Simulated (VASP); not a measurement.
# ScAl3: vacancies and antisites compared, part 2 of 6

Wanted: a map of the native defects of ScAl3, all in one supercell and at one level. The start is a computed cell from the Materials Project.

VASP 6.6.1, plane waves and PAW; the level of theory is named at each step.

Still holding for the runs below: The k-mesh is coarse for a metal.

So far. Step 2 (The host at zero pressure): The run ended after 2 ionic steps, 0.002 eV below its first step, once forces and stress met EDIFFG = -0.02.

## Step 3: The perfect supercell

Level of this step: PBE; plane waves and PAW (Sc_sv, Al) (VASP).

System of this step: ScAl3. It takes space group Pm-3m (No. 221, cubic). The conventional cell has a = 4.104 Å, b = 4.104 Å, c = 4.104 Å, α = 90.00°, β = 90.00°, γ = 90.00°. Nearest to Sc lie 12 Al at 2.90 Å. Nearest to Al lie 8 Al at 2.90 Å and 4 Sc at 2.90 Å. Farther neighbours are not listed.

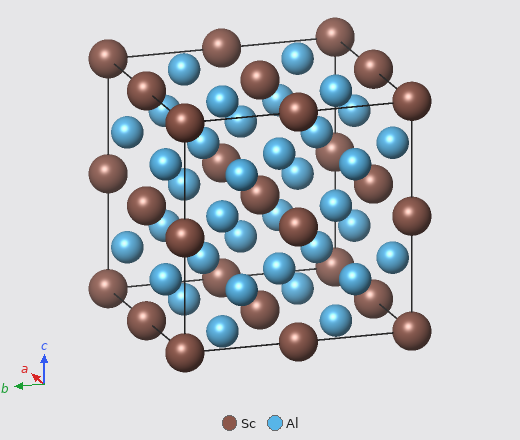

The cell of this step (scandium brown, aluminium blue). Some periodic images of atoms are drawn too.

The same cell, mesh and cutoff without the defect give the energy to subtract and, in a gapped host, the band edges to count from, so that most errors cancel.

Input file INCAR:

```
SYSTEM = ScAl3
PREC = Normal
ENCUT = 300
EDIFF = 1E-05
NELM = 120
ISMEAR = 1
SIGMA = 0.2
LREAL = Auto
ALGO = Fast
GGA = PE
NBANDS = 104
LASPH = .TRUE.
LORBIT = 11
LWAVE = .FALSE.
LCHARG = .FALSE.
KPAR = 4
NCORE = 2
```

Input file POSCAR:

```
ScAl3
1.0
    8.2070806470      0.0000000000      0.0000000000
    0.0000000000      8.2070806470      0.0000000000
    0.0000000000      0.0000000000      8.2070806470
Sc Al
8 24
Direct
    0.0000000000      0.0000000000      0.0000000000
    0.0000000000      0.0000000000      0.5000000000
    0.0000000000      0.5000000000      0.0000000000
    0.0000000000      0.5000000000      0.5000000000
    0.5000000000      0.0000000000      0.0000000000
    0.5000000000      0.0000000000      0.5000000000
    0.5000000000      0.5000000000      0.0000000000
    0.5000000000      0.5000000000      0.5000000000
    0.2500000000      0.2500000000      0.0000000000
    0.2500000000      0.2500000000      0.5000000000
    0.2500000000      0.7500000000      0.0000000000
    0.2500000000      0.7500000000      0.5000000000
    0.7500000000      0.2500000000      0.0000000000
    0.7500000000      0.2500000000      0.5000000000
    0.7500000000      0.7500000000      0.0000000000
    0.7500000000      0.7500000000      0.5000000000
    0.0000000000      0.2500000000      0.2500000000
    0.0000000000      0.2500000000      0.7500000000
    0.0000000000      0.7500000000      0.2500000000
    0.0000000000      0.7500000000      0.7500000000
    0.5000000000      0.2500000000      0.2500000000
    0.5000000000      0.2500000000      0.7500000000
    0.5000000000      0.7500000000      0.2500000000
    0.5000000000      0.7500000000      0.7500000000
    0.2500000000      0.0000000000      0.2500000000
    0.2500000000      0.0000000000      0.7500000000
    0.2500000000      0.5000000000      0.2500000000
    0.2500000000      0.5000000000      0.7500000000
    0.7500000000      0.0000000000      0.2500000000
    0.7500000000      0.0000000000      0.7500000000
    0.7500000000      0.5000000000      0.2500000000
    0.7500000000      0.5000000000      0.7500000000
```

Input file KPOINTS:

```
Automatic mesh
0
Monkhorst-Pack
3 3 3
0 0 0
```

PAW data sets: Sc_sv and Al (PBE family, release 64).

The run is started by

```sh
$ mpirun -np 8 vasp_std
```

The program printed:

```text
[banner, memory and clock lines left out]
running    8 mpi-ranks, on    1 nodes
 distrk:  each k-point on    2 cores,    4 groups
 distr:  one band on    2 cores,    1 groups

 POSCAR found type information on POSCAR ScAl
 POSCAR found :  2 types and      32 ions
 LDA part: xc-table for (Slater+PW92), standard interpolation
 POSCAR, INCAR and KPOINTS ok, starting setup
 FFT: planning ... GRIDC
 FFT: planning ... GRID_SOFT
 FFT: planning ... GRID
 WAVECAR not read
 entering main loop
       N       E                     dE             d eps       ncg     rms          rms(c)
DAV:   1     0.140139410634E+04    0.14014E+04   -0.49016E+04   984   0.915E+02
DAV:   2    -0.279458693163E+02   -0.14293E+04   -0.13990E+04  1096   0.478E+02
DAV:   3    -0.153408458321E+03   -0.12546E+03   -0.11722E+03  1384   0.152E+02
DAV:   4    -0.162012384714E+03   -0.86039E+01   -0.82424E+01  1360   0.362E+01
DAV:   5    -0.162260240742E+03   -0.24786E+00   -0.24389E+00  1368   0.733E+00    0.244E+01
RMM:   6    -0.153359040960E+03    0.89012E+01   -0.24242E+01   948   0.236E+01    0.735E+00
RMM:   7    -0.155235247427E+03   -0.18762E+01   -0.33052E+01  1135   0.119E+01    0.504E+00
RMM:   8    -0.154596084476E+03    0.63916E+00   -0.17276E+00  1023   0.598E+00    0.488E+00
RMM:   9    -0.154215859312E+03    0.38023E+00   -0.17769E+00  1064   0.354E+00    0.287E+00
RMM:  10    -0.154244319492E+03   -0.28460E-01   -0.15756E+00  1120   0.382E+00    0.108E+00
RMM:  11    -0.154200269367E+03    0.44050E-01   -0.21002E-01  1022   0.238E+00    0.189E-01
RMM:  12    -0.154213254714E+03   -0.12985E-01   -0.11975E-01  1094   0.786E-01    0.717E-01
RMM:  13    -0.154206585878E+03    0.66688E-02   -0.13251E-02  1102   0.508E-01    0.144E-01
RMM:  14    -0.154207844527E+03   -0.12586E-02   -0.22352E-02  1146   0.479E-01    0.162E-01
RMM:  15    -0.154206660496E+03    0.11840E-02   -0.43361E-03  1044   0.393E-01    0.181E-02
RMM:  16    -0.154206846119E+03   -0.18562E-03   -0.18509E-03  1117   0.122E-01    0.334E-02
RMM:  17    -0.154206888906E+03   -0.42788E-04   -0.41952E-04  1088   0.608E-02    0.377E-02
RMM:  18    -0.154206851468E+03    0.37438E-04   -0.17537E-04  1002   0.790E-02    0.310E-02
RMM:  19    -0.154206893062E+03   -0.41594E-04   -0.37987E-04  1016   0.464E-02    0.283E-02
RMM:  20    -0.154206884688E+03    0.83740E-05   -0.29729E-05   774   0.300E-02
   1 F= -.15420688E+03 E0= -.15419090E+03  d E =-.479488E-01
```

Elapsed: 28 s, on 8 MPI ranks of Intel Xeon Platinum 8488C (Sapphire Rapids), shared host; peak memory 1.8 GiB.

From OUTCAR (step 3):

```text
  LATTYP: Found a simple cubic cell.
 ALAT       =     8.2070806470

The static configuration has the point symmetry O_h .

 Found      4 irreducible k-points:

   k-points           NKPTS =      4   k-points in BZ     NKDIM =      4   number of bands    NBANDS=    104

   dimension x,y,z NGX =    36 NGY =   36 NGZ =   36
   dimension x,y,z NGXF=    72 NGYF=   72 NGZF=   72

   ENCUT  =  300.0 eV  22.05 Ry    4.70 a.u.  11.59 11.59 11.59*2*pi/ulx,y,z

   NELECT =     160.0000    total number of electrons

 E-fermi :   7.3015

 k-point     1 :       0.0000    0.0000    0.0000
  band No.  band energies     occupation
    ...
     74       6.6442      2.00003
     75       6.6442      2.00003
     76       6.6442      2.00003
     77       6.6442      2.00003
     78       6.6442      2.00003
     79       7.9756     -0.00002
     80       7.9756     -0.00002
     81       7.9756     -0.00002
     82       8.1056     -0.00000
     83       8.1597     -0.00000
    ...

 k-point     2 :       0.3333    0.0000    0.0000
  band No.  band energies     occupation
    ...
     75       6.1900      2.00000
     76       6.1900      2.00000
     77       6.3233      2.00000
     78       6.8530      2.00676
     79       6.8530      2.00676
     80       7.4533      0.04251
     81       7.4538      0.04109
     82       7.4538      0.04109
     83       8.0072     -0.00001
     84       8.0072     -0.00001
    ...

  Total       -0.5343166     -0.5343166     -0.5343166     -0.0000000     -0.0000000      0.0000000
  in kB       -1.5486139     -1.5486139     -1.5486139     -0.0000000     -0.0000000      0.0000000
  external PRESSURE =      -1.5486139 kB  Pullay stress =       0.0000000 kB

  energy-cutoff  :      300.00
  volume of cell :      552.80
      direct lattice vectors                 reciprocal lattice vectors
     8.207080647  0.000000000  0.000000000     0.121846006  0.000000000  0.000000000
     0.000000000  8.207080647  0.000000000     0.000000000  0.121846006  0.000000000
     0.000000000  0.000000000  8.207080647     0.000000000  0.000000000  0.121846006

 POSITION                                       TOTAL-FORCE (eV/Angst)
 -----------------------------------------------------------------------------------
      0.00000      0.00000      0.00000         0.000000      0.000000      0.000000
      0.00000      0.00000      4.10354         0.000000      0.000000     -0.000000
      0.00000      4.10354      0.00000         0.000000      0.000000      0.000000
      0.00000      4.10354      4.10354        -0.000000     -0.000000     -0.000000
      4.10354      0.00000      0.00000        -0.000000     -0.000000     -0.000000
      4.10354      0.00000      4.10354        -0.000000     -0.000000      0.000000
      4.10354      4.10354      0.00000        -0.000000     -0.000000      0.000000
      4.10354      4.10354      4.10354        -0.000000     -0.000000      0.000000
      2.05177      2.05177      0.00000        -0.000000      0.000000     -0.000000
      2.05177      2.05177      4.10354         0.000000     -0.000000     -0.000000
      2.05177      6.15531      0.00000        -0.000000      0.000000     -0.000000
      2.05177      6.15531      4.10354        -0.000000      0.000000      0.000000
      6.15531      2.05177      0.00000        -0.000000      0.000000      0.000000
      6.15531      2.05177      4.10354         0.000000     -0.000000      0.000000
      6.15531      6.15531      0.00000         0.000000      0.000000     -0.000000
      6.15531      6.15531      4.10354         0.000000      0.000000     -0.000000
      0.00000      2.05177      2.05177         0.000000      0.000000     -0.000000
      0.00000      2.05177      6.15531         0.000000     -0.000000      0.000000
      0.00000      6.15531      2.05177        -0.000000      0.000000     -0.000000
      0.00000      6.15531      6.15531         0.000000      0.000000     -0.000000
      4.10354      2.05177      2.05177         0.000000     -0.000000     -0.000000
      4.10354      2.05177      6.15531        -0.000000     -0.000000      0.000000
      4.10354      6.15531      2.05177        -0.000000      0.000000     -0.000000
      4.10354      6.15531      6.15531         0.000000      0.000000     -0.000000
      2.05177      0.00000      2.05177        -0.000000      0.000000     -0.000000
      2.05177      0.00000      6.15531        -0.000000     -0.000000      0.000000
      2.05177      4.10354      2.05177        -0.000000     -0.000000     -0.000000
      2.05177      4.10354      6.15531        -0.000000      0.000000     -0.000000
      6.15531      0.00000      2.05177         0.000000     -0.000000     -0.000000
      6.15531      0.00000      6.15531         0.000000      0.000000      0.000000
      6.15531      4.10354      2.05177         0.000000      0.000000     -0.000000
      6.15531      4.10354      6.15531         0.000000      0.000000      0.000000
 -----------------------------------------------------------------------------------
    total drift:                                0.000000      0.000000     -0.000000

  FREE ENERGIE OF THE ION-ELECTRON SYSTEM (eV)
  ---------------------------------------------------
  free  energy   TOTEN  =      -154.2068846881 eV

  energy  without entropy=     -154.1589359066  energy(sigma->0) =     -154.19090176

 total charge
# of ion       s       p       d       tot
------------------------------------------
    1        2.183   6.136   1.278   9.598
    2        2.183   6.136   1.278   9.598
    3        2.183   6.136   1.278   9.598
    4        2.183   6.136   1.278   9.598
    5        2.183   6.136   1.278   9.598
    6        2.183   6.136   1.278   9.598
    7        2.183   6.136   1.278   9.598
    8        2.183   6.136   1.278   9.598
    9        0.417   0.381   0.000   0.798
   10        0.417   0.381   0.000   0.798
   11        0.417   0.381   0.000   0.798
   12        0.417   0.381   0.000   0.798
   13        0.417   0.381   0.000   0.798
   14        0.417   0.381   0.000   0.798
   15        0.417   0.381   0.000   0.798
   16        0.417   0.381   0.000   0.798
   17        0.417   0.381   0.000   0.798
   18        0.417   0.381   0.000   0.798
   19        0.417   0.381   0.000   0.798
   20        0.417   0.381   0.000   0.798
   21        0.417   0.381   0.000   0.798
   22        0.417   0.381   0.000   0.798
   23        0.417   0.381   0.000   0.798
   24        0.417   0.381   0.000   0.798
   25        0.417   0.381   0.000   0.798
   26        0.417   0.381   0.000   0.798
   27        0.417   0.381   0.000   0.798
   28        0.417   0.381   0.000   0.798
   29        0.417   0.381   0.000   0.798
   30        0.417   0.381   0.000   0.798
   31        0.417   0.381   0.000   0.798
   32        0.417   0.381   0.000   0.798
--------------------------------------------------
tot         27.484  58.224  10.222  95.931

[... 1 part as in an earlier step ...]

[... 5 further parts left out ...]
```

This step gave:

```yaml
electrons: 160
free_energy_toten: -154.2069 eV
energy_at_zero_smearing: -154.1909 eV
fermi_energy: 7.301 eV
```

The host is treated as a metal, as its relaxation found a gap under 0.3 eV or none, and only the neutral defect is run.

## Step 4: Reference Al

This step: PBE; plane waves and PAW (Al) (VASP 6.6.1).

System of this step: Al. The structure is cubic, space group Fm-3m (No. 225). Conventional cell: a = 4.050 Å, b = 4.050 Å, c = 4.050 Å, α = 90.00°, β = 90.00°, γ = 90.00°. Nearest to Al lie 12 Al at 2.86 Å.

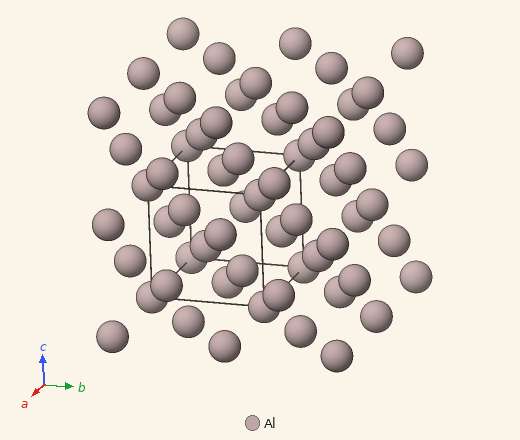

The cell of this step (aluminium light grey). 2×2×2 conventional cells are drawn. Some periodic images of atoms are drawn too.

The reference for Al is its crystal, relaxed at the cutoff of the large cell.

Input file INCAR:

```
SYSTEM = Al
PREC = Normal
ENCUT = 300
EDIFF = 1E-05
NELM = 120
ISMEAR = 1
SIGMA = 0.1
LREAL = Auto
ALGO = Fast
GGA = PE
NBANDS = 7
LORBIT = 11
LWAVE = .FALSE.
LCHARG = .FALSE.
KPAR = 8
IBRION = 2
NSW = 25
ISIF = 3
EDIFFG = -0.02
POTIM = 0.4
```

Input file POSCAR:

```
Al
1.0
    0.0000000000      2.0250000000      2.0250000000
    2.0250000000      0.0000000000      2.0250000000
    2.0250000000      2.0250000000      0.0000000000
Al
1
Direct
    0.0000000000      0.0000000000      0.0000000000
```

Input file KPOINTS:

```
Automatic mesh
0
Gamma
11 11 11
0 0 0
```

The projector-augmented-wave data sets are Al (PBE family, release 64).

The run is started by

```sh
$ mpirun -np 8 vasp_std
```

The program printed:

```text
[banner, memory and clock lines left out]
running    8 mpi-ranks, on    1 nodes
 distrk:  each k-point on    1 cores,    8 groups
 distr:  one band on    1 cores,    1 groups

 POSCAR found type information on POSCAR Al
 POSCAR found :  1 types and       1 ions
 [... a notice as in an earlier step ...]

|                                                                             |
|               ----> ADVICE to this user running VASP <----                  |
|                                                                             |
|     You have a (more or less) 'small supercell' and for smaller cells       |
|     it is recommended to use the reciprocal-space projection scheme!        |
|     The real-space optimization is not efficient for small cells and it     |
|     is also less accurate ...                                               |
|     Therefore, set LREAL=.FALSE. in the INCAR file.                         |
|                                                                             |

 LDA part: xc-table for (Slater+PW92), standard interpolation
 POSCAR, INCAR and KPOINTS ok, starting setup
 FFT: planning ... GRIDC
 FFT: planning ... GRID_SOFT
 FFT: planning ... GRID
 WAVECAR not read
 entering main loop
       N       E                     dE             d eps       ncg     rms          rms(c)
DAV:   1    -0.304922536461E+01   -0.30492E+01   -0.62168E+02   924   0.136E+02
DAV:   2    -0.376911174128E+01   -0.71989E+00   -0.70497E+00  1134   0.155E+01
DAV:   3    -0.377218595442E+01   -0.30742E-02   -0.30670E-02  1064   0.991E-01
DAV:   4    -0.377219014873E+01   -0.41943E-05   -0.41938E-05  1134   0.292E-02
DAV:   5    -0.377219015135E+01   -0.26156E-08   -0.20964E-08  1113   0.516E-04    0.135E+00
RMM:   6    -0.375934535769E+01    0.12845E-01   -0.10583E-03   784   0.190E-01    0.790E-01
RMM:   7    -0.374989112068E+01    0.94542E-02   -0.34993E-03   784   0.325E-01    0.126E-01
RMM:   8    -0.374990896243E+01   -0.17842E-04   -0.18775E-04   784   0.891E-02    0.291E-02
RMM:   9    -0.374991134601E+01   -0.23836E-05   -0.24769E-05   775   0.337E-02
   1 F= -.37499113E+01 E0= -.37494526E+01  d E =-.374991E+01
 curvature:   0.00 expect dE= 0.000E+00 dE for cont linesearch  0.000E+00
 trial: gam= 0.00000 g(F)=  0.515E-67 g(S)=  0.782E-03 ort = 0.000E+00 (trialstep = 0.100E+01)
 search vector abs. value=  0.782E-03
 bond charge predicted
       N       E                     dE             d eps       ncg     rms          rms(c)
DAV:   1    -0.375034355813E+01   -0.43460E-03   -0.45779E-03   973   0.304E-01    0.498E-02
RMM:   2    -0.375032468950E+01    0.18869E-04   -0.21102E-05   655   0.340E-02    0.235E-02
RMM:   3    -0.375031212696E+01    0.12563E-04   -0.59721E-06   500   0.130E-02    0.691E-03
RMM:   4    -0.375031220967E+01   -0.82714E-07   -0.12011E-06   425   0.739E-03
   2 F= -.37503122E+01 E0= -.37498660E+01  d E =-.400864E-03
 trial-energy change:   -0.000401  1 .order   -0.000391   -0.000782   -0.000001
 step:   1.0008(harm=  1.0008)  dis= 0.00000  next Energy=    -3.750302 (dE=-0.391E-03)
 reached required accuracy - stopping structural energy minimisation
```

Elapsed: 1.6 s, on 8 MPI ranks; peak memory 0.74 GiB.

OUTCAR, selected parts (step 4):

```text
  LATTYP: Found a face centered cubic cell.
 ALAT       =     4.0500000000

The static configuration has the point symmetry O_h .

 Found     56 irreducible k-points:

   k-points           NKPTS =     56   k-points in BZ     NKDIM =     56   number of bands    NBANDS=      7

   dimension x,y,z NGX =    12 NGY =   12 NGZ =   12
   dimension x,y,z NGXF=    24 NGYF=   24 NGZF=   24

   ENCUT  =  300.0 eV  22.05 Ry    4.70 a.u.   4.04  4.04  4.04*2*pi/ulx,y,z

   NELECT =       3.0000    total number of electrons

 E-fermi :   8.0498

 k-point     1 :       0.0000    0.0000    0.0000
  band No.  band energies     occupation
      1      -3.1228      2.00000
      2      20.7082      0.00000
      3      20.7082      0.00000
      4      20.7082      0.00000
      5      22.1865      0.00000
      6      22.1865      0.00000
    ...

 k-point     2 :       0.0909    0.0000    0.0000
  band No.  band energies     occupation
      1      -2.8977      2.00000
      2      17.7671      0.00000
      3      20.0607      0.00000
      4      20.0607      0.00000
      5      22.8527      0.00000
      6      23.1790      0.00000
    ...

  Total       -0.0000656     -0.0000656     -0.0000656      0.0000000     -0.0000000      0.0000000
  in kB       -0.0063883     -0.0063883     -0.0063883      0.0000000     -0.0000000      0.0000000
  external PRESSURE =      -0.0063883 kB  Pullay stress =       0.0000000 kB

  energy-cutoff  :      300.00
  volume of cell :       16.45
      direct lattice vectors                 reciprocal lattice vectors
     0.000000000  2.018578722  2.018578722    -0.247699034  0.247699034  0.247699034
     2.018578722  0.000000000  2.018578722     0.247699034 -0.247699034  0.247699034
     2.018578722  2.018578722 -0.000000000     0.247699034  0.247699034 -0.247699034

 POSITION                                       TOTAL-FORCE (eV/Angst)
 -----------------------------------------------------------------------------------
      2.01858      2.01858      4.03716         0.000000     -0.000000     -0.000000
 -----------------------------------------------------------------------------------
    total drift:                                0.000000      0.000000     -0.000000

  FREE ENERGIE OF THE ION-ELECTRON SYSTEM (eV)
  ---------------------------------------------------
  free  energy   TOTEN  =        -3.7503122097 eV

  energy  without entropy=       -3.7489735432  energy(sigma->0) =       -3.74986599

 total charge
# of ion       s       p       d       tot
------------------------------------------
    1        0.431   0.343   0.000   0.774

[... 2 parts as in an earlier step ...]

[... 7 further parts left out ...]
```

CONTCAR:

```
Al
   1.00000000000000
     0.0000000000000000    2.0185787216907958    2.0185787216907958
     2.0185787216907958    0.0000000000000000    2.0185787216907958
     2.0185787216907958    2.0185787216907958   -0.0000000000000000
  Al
     1
Direct
     1.0000000000000000    1.0000000000000000    0.0000000000000000
```

This run has no spin polarisation. Its electron count is odd, so without a moment it is a metal by construction.

Relaxation path:

```tsv
step	energy less that of the first step (eV)	largest force (eV/Å)	pressure (GPa)	volume (Å³)
1	0.0000	0.0000	-0.79	16.61
2	-0.0004	0.0000	0.00	16.45
```

```tsv
conventional cell, symmetrised	before	after	change
a (Å)	4.050	4.037	-0.3 %
b (Å)	4.050	4.037	-0.3 %
c (Å)	4.050	4.037	-0.3 %
volume (Å³/atom)	16.61	16.45	-0.9 %
```

Final coordinates:

```xyz
1
Lattice="0.0000 2.0186 2.0186 2.0186 0.0000 2.0186 2.0186 2.0186 0.0000" Properties=species:S:1:pos:R:3 pbc="T T T"
Al    0.0000    0.0000    0.0000
```

This step gave:

- electronic cycles: 13
- electrons: 3
- free energy (TOTEN): -3.750 eV
- energy at zero smearing: -3.750 eV
- Fermi energy: 8.050 eV

The run ended after 2 ionic steps, 0.000 eV below its first step, once forces and stress met EDIFFG = -0.02.

Energy at zero smearing: -3.74987 eV.

(Continued in part 3 of 6.)

[Lines on the potential files, build, host, timing and source positions are cut from VASP's logs without a mark.]

[Logs are printed without paths, hosts, clocks, repeated set-up lines and the standing remarks that a program may print on its own settings, such as how far it seeks lower states.]

[Hosts, paths, dates, database ids (printed as entryN), source tags and the programs' standing remarks are cut or masked in the printed files.]

[Runs that stopped without an error message from VASP are left out.]

[In band tables of VASP the shares of atoms and orbitals are scaled to a sum of 1 inside the atoms' spheres.]
